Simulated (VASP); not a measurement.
# Band-edge properties of TlBr

Wanted: where the band edges of TlBr lie, how heavy the carriers are and how strain moves the gap. The start is a computed cell from the Materials Project.

Calculated with VASP 6.6.1; LDA; plane waves and PAW (Tl_d, Br), in the first sound run; inputs show where later runs differ.

## Step 1: Set-up

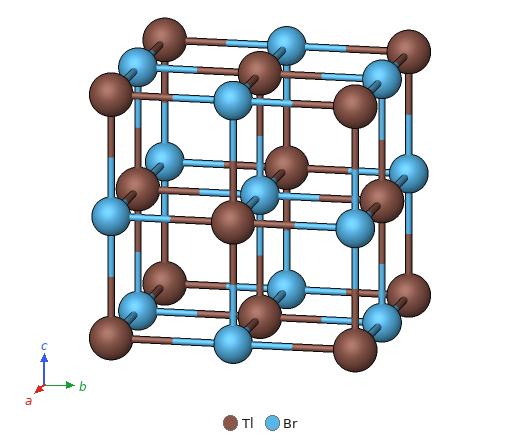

The cell as given, slightly off an axis (thallium brown, bromine blue). This picture shows the conventional cell, with its axes. Some periodic images of atoms are drawn too.

As a file:

```xyz
2
Lattice="0.0000 3.3420 3.3420 3.3420 0.0000 3.3420 3.3420 3.3420 0.0000" Properties=species:S:1:pos:R:3 pbc="T T T"
Tl    0.0000    0.0000    0.0000
Br    3.3420    3.3420    3.3420
```

## Step 2: Relaxation of the atoms

The cell is kept as given; the atoms are relaxed first, so that no residual force shifts the band edges.

The input, INCAR:

```
SYSTEM = TlBr
PREC = Accurate
ENCUT = 400
EDIFF = 1E-06
NELM = 100
ISMEAR = 0
SIGMA = 0.02
LREAL = .FALSE.
ALGO = Normal
GGA = CA
NBANDS = 16
LORBIT = 11
LWAVE = .FALSE.
LCHARG = .FALSE.
KPAR = 4
IBRION = 2
NSW = 40
ISIF = 2
EDIFFG = -0.005
```

The input, POSCAR:

```
TlBr
1.0
    0.0000000000      3.3420420000      3.3420420000
    3.3420420000      0.0000000000      3.3420420000
    3.3420420000      3.3420420000      0.0000000000
Tl Br
1 1
Direct
    0.0000000000      0.0000000000      0.0000000000
    0.5000000000      0.5000000000      0.5000000000
```

The input, KPOINTS:

```
Automatic mesh
0
Gamma
8 8 8
0 0 0
```

Potentials, in the order of the species: Tl_d and Br (LDA family, release 64).

On the command line:

```console
mpirun -np 4 vasp_std
```

The log of the run:

```text
[banner, memory and clock lines left out]
running    4 mpi-ranks, on    1 nodes
 distrk:  each k-point on    1 cores,    4 groups
 distr:  one band on    1 cores,    1 groups

 POSCAR found type information on POSCAR TlBr
 POSCAR found :  2 types and       2 ions
 LDA part: xc-table for (Slater(with rela. corr.)+CA(PZ))
 , standard interpolation
 POSCAR, INCAR and KPOINTS ok, starting setup
 FFT: planning ... GRIDC
 FFT: planning ... GRID_SOFT
 FFT: planning ... GRID
 WAVECAR not read
 entering main loop
       N       E                     dE             d eps       ncg     rms          rms(c)
DAV:   1     0.760745474470E+02    0.76075E+02   -0.84047E+03  1008   0.851E+02
DAV:   2    -0.359555993293E+01   -0.79670E+02   -0.78353E+02  1144   0.195E+02
DAV:   3    -0.665291206878E+01   -0.30574E+01   -0.30519E+01  1200   0.337E+01
DAV:   4    -0.667002719813E+01   -0.17115E-01   -0.17114E-01  1184   0.300E+00
DAV:   5    -0.667023167416E+01   -0.20448E-03   -0.20447E-03  1176   0.307E-01    0.275E+00
DAV:   6    -0.647054469187E+01    0.19969E+00   -0.40425E-01  1032   0.286E+00    0.163E+00
DAV:   7    -0.645288757728E+01    0.17657E-01   -0.94374E-02  1104   0.125E+00    0.813E-01
DAV:   8    -0.645195349893E+01    0.93408E-03   -0.11884E-02  1152   0.682E-01    0.158E-01
DAV:   9    -0.645162388488E+01    0.32961E-03   -0.16058E-03  1120   0.200E-01    0.617E-02
DAV:  10    -0.645167502002E+01   -0.51135E-04   -0.11337E-04  1136   0.578E-02    0.981E-03
DAV:  11    -0.645167720798E+01   -0.21880E-05   -0.28471E-06  1216   0.104E-02    0.820E-03
DAV:  12    -0.645167723678E+01   -0.28793E-07   -0.10303E-06   864   0.760E-03
   1 F= -.64516772E+01 E0= -.64516772E+01  d E =-.645168E+01
 curvature:   0.00 expect dE= 0.000E+00 dE for cont linesearch  0.000E+00
 trial: gam= 0.00000 g(F)=  0.377E-60 g(S)=  0.000E+00 ort = 0.000E+00 (trialstep = 0.100E+01)
 search vector abs. value=  0.100E-09
 reached required accuracy - stopping structural energy minimisation
```

The job ended after 8.8 s (4 MPI ranks of AMD EPYC 7R43, shared host; peak memory 0.52 GiB).

The logs omit lines about the potential files and the build; timing stands in the text.

Parts of OUTCAR (step 2):

```text
ion  position               nearest neighbor table
   1  0.000  0.000  0.000-   2 3.34   2 3.34   2 3.34   2 3.34   2 3.34   2 3.34
   2  0.500  0.500  0.500-   1 3.34   1 3.34   1 3.34   1 3.34   1 3.34   1 3.34

  LATTYP: Found a face centered cubic cell.
 ALAT       =     6.6840840000

 Subroutine GETGRP returns: Found 48 space group operations
 (whereof 48 operations were pure point group operations)

The static configuration has the point symmetry O_h .

 Found     29 irreducible k-points:

   k-points           NKPTS =     29   k-points in BZ     NKDIM =     29   number of bands    NBANDS=     16

   dimension x,y,z NGX =    32 NGY =   32 NGZ =   32
   dimension x,y,z NGXF=    64 NGYF=   64 NGZF=   64

   ENCUT  =  400.0 eV  29.40 Ry    5.42 a.u.   7.71  7.71  7.71*2*pi/ulx,y,z

   NELECT =      20.0000    total number of electrons

 k-points in reciprocal lattice and weights: Automatic mesh
   0.00000000  0.00000000  0.00000000       0.002
   0.12500000  0.00000000  0.00000000       0.016
   0.25000000  0.00000000  0.00000000       0.016
   0.37500000  0.00000000  0.00000000       0.016
   0.50000000  0.00000000  0.00000000       0.008
   0.12500000  0.12500000  0.00000000       0.012
   0.25000000  0.12500000  0.00000000       0.047
   0.37500000  0.12500000  0.00000000       0.047
   0.50000000  0.12500000  0.00000000       0.047
[...]
-0.37500000  0.50000000  0.12500000       0.023
  -0.25000000  0.50000000  0.25000000       0.012

 average (electrostatic) potential at core
       1 -87.1000       2 -69.3827

 E-fermi :   1.2096

 k-point     1 :       0.0000    0.0000    0.0000
  band No.  band energies     occupation
    ...
      6      -8.8522      2.00000
      7      -3.1762      2.00000
      8      -0.4773      2.00000
      9      -0.4773      2.00000
     10      -0.4773      2.00000
     11       7.1463      0.00000
     12       7.1463      0.00000
     13       7.1463      0.00000
     14       9.0862      0.00000
     15       9.0862      0.00000
    ...

 k-point     2 :       0.1250    0.0000    0.0000
  band No.  band energies     occupation
    ...
      6      -8.8505      2.00000
      7      -3.3498      2.00000
      8      -0.4563      2.00000
      9      -0.4563      2.00000
     10      -0.2450      2.00000
     11       6.0768      0.00000
     12       6.6860      0.00000
     13       6.6860      0.00000
     14       8.8577      0.00000
     15       9.3727      0.00000
    ...

 k-point     3 :       0.2500    0.0000    0.0000
  band No.  band energies     occupation
    ...
      6      -8.8397      2.00000
      7      -3.6968      2.00000
      8      -0.4024      2.00000
      9      -0.4024      2.00000
     10       0.2756      2.00000
     11       4.6325      0.00000
     12       5.9062      0.00000
     13       5.9062      0.00000
     14       8.8157      0.00000
     15      10.0660      0.00000
    ...

  Total       -1.1046185     -1.1046185     -1.1046185     -0.0000000     -0.0000000      0.0000000
  in kB      -23.7059395    -23.7059395    -23.7059395     -0.0000000     -0.0000000      0.0000000
  external PRESSURE =     -23.7059395 kB  Pullay stress =       0.0000000 kB

  energy-cutoff  :      400.00
  volume of cell :       74.66
      direct lattice vectors                 reciprocal lattice vectors
     0.000000000  3.342042000  3.342042000    -0.149609131  0.149609131  0.149609131
     3.342042000  0.000000000  3.342042000     0.149609131 -0.149609131  0.149609131
     3.342042000  3.342042000  0.000000000     0.149609131  0.149609131 -0.149609131

 POSITION                                       TOTAL-FORCE (eV/Angst)
 -----------------------------------------------------------------------------------
      0.00000      0.00000      0.00000        -0.000000      0.000000      0.000000
      3.34204      3.34204      3.34204         0.000000      0.000000     -0.000000
 -----------------------------------------------------------------------------------
    total drift:                                0.000000     -0.000000     -0.000000

  FREE ENERGIE OF THE ION-ELECTRON SYSTEM (eV)
  ---------------------------------------------------
  free  energy   TOTEN  =        -6.4516772368 eV

  energy  without entropy=       -6.4516772368  energy(sigma->0) =       -6.45167724

 reached required accuracy - stopping structural energy minimisation

 total charge
# of ion       s       p       d       tot
------------------------------------------
    1        1.304   0.140   9.657  11.101
    2        1.614   3.202   0.006   4.823
--------------------------------------------------
tot          2.918   3.342   9.663  15.924

[... 3 further parts left out ...]
```

CONTCAR:

```
TlBr
   1.00000000000000
     0.0000000000000000    3.3420420000000002    3.3420420000000002
     3.3420420000000002    0.0000000000000000    3.3420420000000002
     3.3420420000000002    3.3420420000000002    0.0000000000000000
  Tl              Br
     1     1
Direct
     0.0000000000000000    0.0000000000000000    0.0000000000000000
     0.5000000000000000    0.5000000000000000    0.5000000000000000
```

The gap is read on the k-mesh alone, so it is an upper bound where the band edges lie off the mesh. The run keeps the 48 symmetry operations of its start, so it cannot find a distortion of lower symmetry.

The forces vanish from the start, and no atom moves.

This step gave:

* SCF cycles: 12
* electrons: 20
* bands: 16
* irreducible k-points: 29
* symmetry operations: 48
* free energy (TOTEN): -6.452 eV
* Fermi energy: 1.210 eV
* pressure: -2.371 GPa
* metallic: no
* valence top at k: 0.5, 0, 0
* conduction bottom at k: 0.5, 0, 0
* least direct gap at k: 0.5, 0, 0
* gap on the k-mesh: 1.930 eV
* least direct gap on the k-mesh: 1.930 eV

## Step 3: Bands on a dense mesh

A dense even mesh and a path are solved together, since either alone can miss a band edge.

Edit INCAR of step 2 so:

```diff
@@ -10,3 +10,3 @@
 GGA = CA
-NBANDS = 16
+NBANDS = 22
 LORBIT = 11
@@ -15,5 +15,2 @@
 KPAR = 4
-IBRION = 2
-NSW = 40
 ISIF = 2
-EDIFFG = -0.005
```

POSCAR is that of step 2.

The input, KPOINTS:

```
Automatic mesh
0
Gamma
10 10 10
0 0 0
```

The input, KPOINTS_OPT:

```
Line mode
24
Line-mode
Reciprocal
  0.00000000   0.00000000   0.00000000 GAMMA
  0.50000000   0.00000000   0.50000000 X

  0.50000000   0.00000000   0.50000000 X
  0.50000000   0.25000000   0.75000000 W

  0.50000000   0.25000000   0.75000000 W
  0.37500000   0.37500000   0.75000000 K

  0.37500000   0.37500000   0.75000000 K
  0.00000000   0.00000000   0.00000000 GAMMA

  0.00000000   0.00000000   0.00000000 GAMMA
  0.50000000   0.50000000   0.50000000 L

  0.50000000   0.50000000   0.50000000 L
  0.62500000   0.25000000   0.62500000 U

  0.62500000   0.25000000   0.62500000 U
  0.50000000   0.25000000   0.75000000 W

  0.50000000   0.25000000   0.75000000 W
  0.50000000   0.50000000   0.50000000 L

  0.50000000   0.50000000   0.50000000 L
  0.37500000   0.37500000   0.75000000 K

  0.62500000   0.25000000   0.62500000 U
  0.50000000   0.00000000   0.50000000 X
```

On the command line:

```console
mpirun -np 4 vasp_std
```

The log of the run:

```text
[... set-up lines as in an earlier step ...]
 entering main loop
       N       E                     dE             d eps       ncg     rms          rms(c)
DAV:   1     0.842267102453E+02    0.84227E+02   -0.80311E+03  2188   0.621E+02
DAV:   2    -0.289017147327E+01   -0.87117E+02   -0.83712E+02  2468   0.166E+02
DAV:   3    -0.664262174217E+01   -0.37525E+01   -0.37360E+01  2560   0.285E+01
DAV:   4    -0.666989626920E+01   -0.27275E-01   -0.27272E-01  2330   0.290E+00
DAV:   5    -0.667023540972E+01   -0.33914E-03   -0.33914E-03  2580   0.319E-01    0.275E+00
DAV:   6    -0.647033373617E+01    0.19990E+00   -0.28626E-01  2212   0.208E+00    0.158E+00
DAV:   7    -0.645324424973E+01    0.17089E-01   -0.82950E-02  2416   0.936E-01    0.843E-01
DAV:   8    -0.645238384315E+01    0.86041E-03   -0.13776E-02  2326   0.544E-01    0.244E-01
DAV:   9    -0.645163160863E+01    0.75223E-03   -0.20314E-03  2290   0.183E-01    0.760E-02
DAV:  10    -0.645168491032E+01   -0.53302E-04   -0.17268E-04  2416   0.524E-02    0.931E-03
DAV:  11    -0.645168594267E+01   -0.10323E-05   -0.51985E-06  2460   0.924E-03    0.944E-03
DAV:  12    -0.645168621767E+01   -0.27500E-06   -0.81206E-07  2072   0.416E-03
   1 F= -.64516862E+01 E0= -.64516862E+01  d E =-.213134E-20
 Start KPOINTS_OPT (optional k-point list driver)
k-point batch [1-47\240]
       N       E                     dE             ncg
DAV:   1    -0.165157079897E+04   -0.20598E+05     2124
DAV:   2    -0.571794831260E+04   -0.40664E+04     2544
DAV:   3    -0.588171361046E+04   -0.16377E+03     2624
DAV:   4    -0.588289194226E+04   -0.11783E+01     2302
DAV:   5    -0.588290714488E+04   -0.15203E-01     2604
DAV:   6    -0.588290749040E+04   -0.34552E-03     2446
DAV:   7    -0.588290750038E+04   -0.99802E-05     2566
DAV:   8    -0.588290750065E+04   -0.26862E-06     1680
[...]
k-point batch [236-240\240]
       N       E                     dE             ncg
DAV:   1     0.218256536924E+05   -0.28651E+04      228
DAV:   2     0.214180763853E+05   -0.40758E+03      266
DAV:   3     0.214024135817E+05   -0.15663E+02      282
DAV:   4     0.214022928407E+05   -0.12074E+00      238
DAV:   5     0.214022912919E+05   -0.15488E-02      286
DAV:   6     0.214022912629E+05   -0.28943E-04      260
DAV:   7     0.214022912622E+05   -0.70680E-06      290
```

The job ended after 55 s (4 MPI ranks; peak memory 0.74 GiB; 3.6 min of CPU time).

OUTCAR, selected parts (step 3):

```text
The static configuration has the point symmetry O_h .

 Found     47 irreducible k-points:

   k-points           NKPTS =     47   k-points in BZ     NKDIM =     47   number of bands    NBANDS=     22

   NELECT =      20.0000    total number of electrons

 E-fermi :   1.2446

 k-point     1 :       0.0000    0.0000    0.0000
  band No.  band energies     occupation
    ...
      6      -8.8523      2.00000
      7      -3.1762      2.00000
      8      -0.4773      2.00000
      9      -0.4773      2.00000
     10      -0.4773      2.00000
     11       7.1463      0.00000
     12       7.1463      0.00000
     13       7.1463      0.00000
     14       9.0862      0.00000
     15       9.0862      0.00000
    ...

 k-point     2 :       0.1000    0.0000    0.0000
  band No.  band energies     occupation
    ...
      6      -8.8520      2.00000
      7      -3.2920      2.00000
      8      -0.4637      2.00000
      9      -0.4637      2.00000
     10      -0.3238      2.00000
     11       6.3750      0.00000
     12       6.8307      0.00000
     13       6.8307      0.00000
     14       8.9171      0.00000
     15       9.2773      0.00000
    ...

  Total       -1.1052846     -1.1052846     -1.1052846      0.0000000      0.0000000      0.0000000
  in kB      -23.7202358    -23.7202358    -23.7202358      0.0000000      0.0000000      0.0000000
  external PRESSURE =     -23.7202358 kB  Pullay stress =       0.0000000 kB

 POSITION                                       TOTAL-FORCE (eV/Angst)
 -----------------------------------------------------------------------------------
      0.00000      0.00000      0.00000        -0.000000     -0.000000     -0.000000
      3.34204      3.34204      3.34204         0.000000      0.000000      0.000000
 -----------------------------------------------------------------------------------
    total drift:                                0.000000     -0.000000     -0.000000

  FREE ENERGIE OF THE ION-ELECTRON SYSTEM (eV)
  ---------------------------------------------------
  free  energy   TOTEN  =        -6.4516862177 eV

  energy  without entropy=       -6.4516862177  energy(sigma->0) =       -6.45168622

[... 7 parts as in an earlier step ...]

[... 6 further parts left out ...]
```

This step gave:

```yaml
bands: 22
irreducible_k_points: 47
fermi_energy: 1.245 eV
pressure: -2.372 GPa
least_gap_on_mesh_and_path: 1.930 eV
least_direct_gap_on_mesh_and_path: 1.930 eV
```

Electronic bands along the path, in eV, zero at the valence-band top; v1 is the highest filled band, c1 the lowest empty one:

```
    point     v4     v3     v2     v1    c1    c2    c3    c4
        Γ  -4.30  -1.60  -1.60  -1.60  6.02  6.02  6.02  7.96
        X  -3.97  -3.01  -2.15  -2.15  5.03  5.62  5.78  5.78
        W  -4.45  -2.60  -2.60  -0.83  3.70  4.86  4.86  8.76
        K  -4.51  -2.78  -1.89  -1.36  3.95  4.89  4.98  7.24
        Γ  -4.30  -1.60  -1.60  -1.60  6.02  6.02  6.02  7.96
        L  -5.21  -1.44  -1.44   0.00  1.93  3.99  3.99  8.62
        U  -4.51  -2.78  -1.89  -1.36  3.95  4.89  4.98  7.24
        W  -4.45  -2.60  -2.60  -0.83  3.70  4.86  4.86  8.76
        L  -5.21  -1.44  -1.44   0.00  1.93  3.99  3.99  8.62
        K  -4.51  -2.78  -1.89  -1.36  3.95  4.89  4.98  7.24
jump to U  -4.51  -2.78  -1.89  -1.36  3.95  4.89  4.98  7.24
        X  -3.97  -3.01  -2.15  -2.15  5.03  5.62  5.78  5.78
```

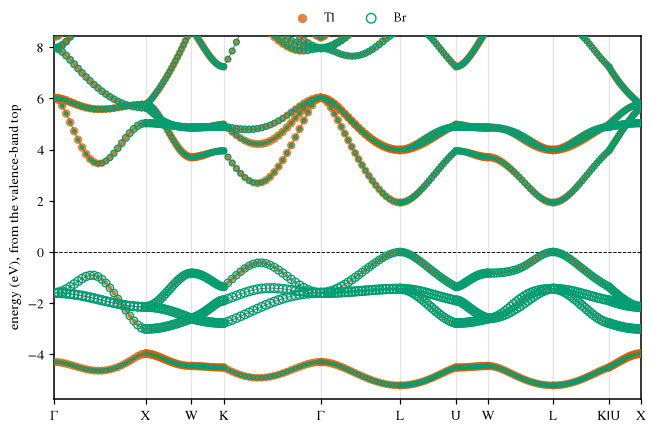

Electronic bands along the path; dots are coloured as in the legend, and their area grows with the weight.

The path shows a direct gap of 1.93 eV (valence top at L, conduction bottom at L).

[end of part 1 of 7]

[Lines on the potential files, build, host, timing and source positions are cut from VASP's logs without a mark.]

[Logs are printed without paths, hosts, clocks, repeated set-up lines and the standing remarks that a program may print on its own settings, such as how far it seeks lower states.]

[Hosts, paths, dates, database ids (printed as entryN), source tags and the programs' standing remarks are cut or masked in the printed files.]

[In band tables of VASP the shares of atoms and orbitals are scaled to a sum of 1 inside the atoms' spheres.]
